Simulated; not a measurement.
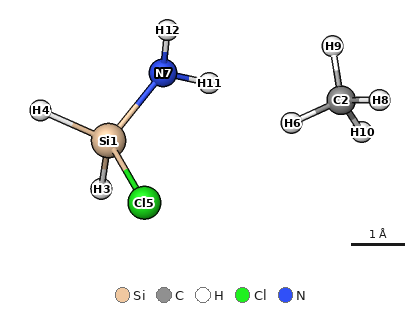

Figure 1. The input geometry (ball-and-stick view, seen at a tilt; atoms are numbered from 1 in the order of the input). Bond lengths as drawn: Cl–Si 2.07 Å, C–H 1.09 Å, H–N 1.01 Å, H–Si 1.48 Å and N–Si 1.70 Å.

Run report: CH8ClNSi, single-point calculation

The run: single-point calculation of CH8ClNSi. Method and program: RKS PBE0-D4/def2-TZVPP.

The geometry is the product side of a reaction. The reaction was set up to form Si1–N7 and C2–H6 and to break Si1–C2 and H6–N7 (atoms counted from 1 in the order of the input); sticks are drawn by distance alone. The geometry comes from this level: PBE0-D4/def2-TZVP.

The input:
```yaml
crystal:
  periodic: [false, false, false]
  atoms:
    - {symbol: Si, position_ang: [-1.460531, 1.349224, -0.997586]}
    - {symbol: C, position_ang: [1.237582, -1.759696, 1.051443]}
    - {symbol: H, position_ang: [-1.553828, 1.131898, -2.456386]}
    - {symbol: H, position_ang: [-2.134331, 2.584715, -0.545638]}
    - {symbol: Cl, position_ang: [-2.509662, -0.215472, -0.131010]}
    - {symbol: H, position_ang: [0.218700, -1.380452, 0.980844]}
    - {symbol: N, position_ang: [0.182240, 1.443485, -0.568095]}
    - {symbol: H, position_ang: [1.304112, -2.478059, 1.868130]}
    - {symbol: H, position_ang: [1.926156, -0.935950, 1.242641]}
    - {symbol: H, position_ang: [1.508795, -2.251984, 0.117280]}
    - {symbol: H, position_ang: [0.834458, 0.757749, -0.914947]}
    - {symbol: H, position_ang: [0.446209, 1.754543, 0.353327]}
basis:
  gaussian: {orbitals: def2-TZVPP}
hamiltonian: {xc: pbe0, dispersion: d4}
output: {orbitals: {seedname: orbitals}}
```

Launch command:
```bash
dft run in.yaml --threads 4 --pin off --events-out ev --progress --plain --max-ram 9574MiB
```

The program's output:
```
Functional definition: PBE0
  name "PBE0"
  cite "Adamo & Barone, J. Chem. Phys. 110, 6158 (1999) doi:10.1063/1.478522"
  cite "Perdew, Burke & Ernzerhof, Phys. Rev. Lett. 77, 3865 (1996) doi:10.1103/PhysRevLett.77.3865"
  parent pbe
  parameter a = 0.25
  parameter kappa = 0.804
  parameter beta = 0.06672455060314922
  exchange = (1 - a)*pbe_x(kappa = kappa, mu = beta*pi^2/3) + a*exact_x
  correlation = pbe_c(beta = beta)
1423 factors; their error is unknown
mean field evaluation 1: about -23040.9586 eV, gradient 7.2e1 eV
mean field evaluation 2: about -23032.4410 eV, gradient 9.0e1 eV
mean field evaluation 4: about -23051.1425 eV, gradient 4.3e0 eV
mean field evaluation 8: about -23051.1803 eV, gradient 3.1e-2 eV
mean field evaluation 16: about -23051.2261 eV, gradient 2.4e-5 eV
mean field -23051.22612898 eV, -847.1169355579 hartree, gradient 2.4e-5 eV, S^2 0.000000; 0 other end points of the search recorded, 0 dependent functions left out
reference -23051.22616519 eV, -847.1169368886 hartree; 26, 26 occupied and 232, 232 virtual orbitals, 1423 factors
Total energy: -23051.39392309 eV, -847.1231018777 hartree
```

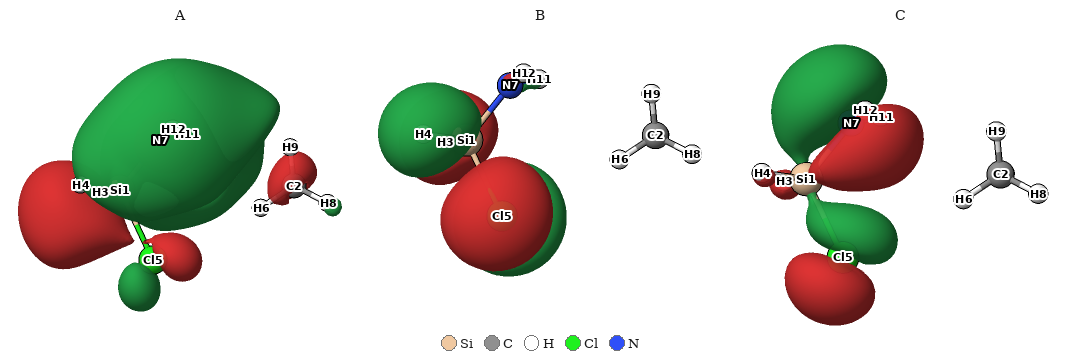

Figure 2. Three frontier orbitals at ±0.06 Å⁻³ᐟ² (green and red are the two phases). B is the HOMO−1 (−8.71 eV). C is the HOMO (−8.06 eV). A is the LUMO (0.31 eV). It lies mainly on Si1 (30 %), H12 (15 %), N7 (15 %) and H11 (15 %). The HOMO–LUMO gap is 8.37 eV between the orbital energies.

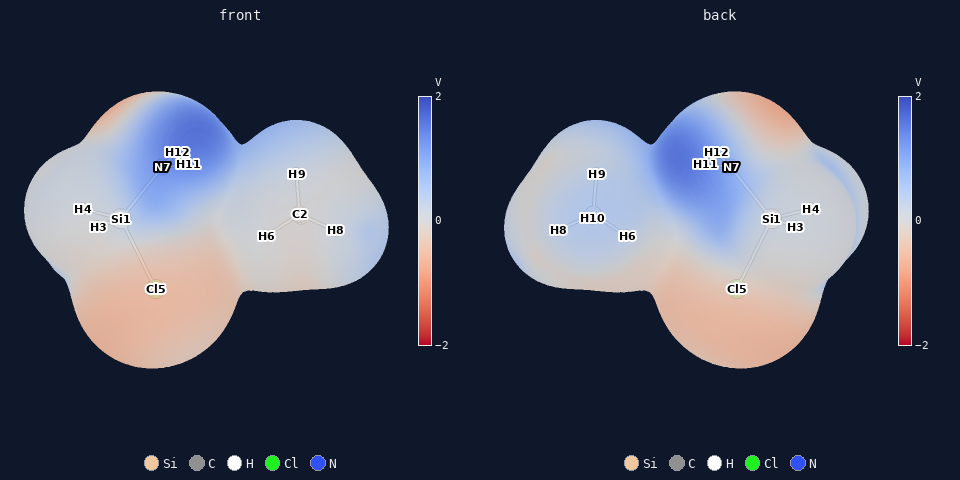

Figure 3. The molecular electrostatic potential painted on the density surface at 0.001 e/bohr³, seen face on and from behind; the colour scale runs from red (negative) to blue (positive).

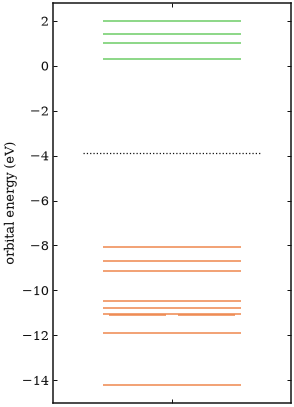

Figure 4. Orbital energies near the frontier; the dotted line parts filled from empty levels, and levels within 0.02 eV of each other stand side by side. Highest filled −8.06 eV, lowest empty 0.31 eV, 8.37 eV apart.

Results in brief:

- outcome: converged
- total energy: −23051.3939 eV
- mean-field energy: −23051.2262 eV
- dispersion energy: −0.1678 eV
- SCF solution under orbital rotations: stable
- HOMO: −8.06 eV
- LUMO: 0.31 eV
- hardware: 4 threads of Arm Neoverse V2, 23 GiB of memory available, shared host
- wall time: 2.5 s (CPU time 9.2 s)
- peak memory: 0.62 GiB
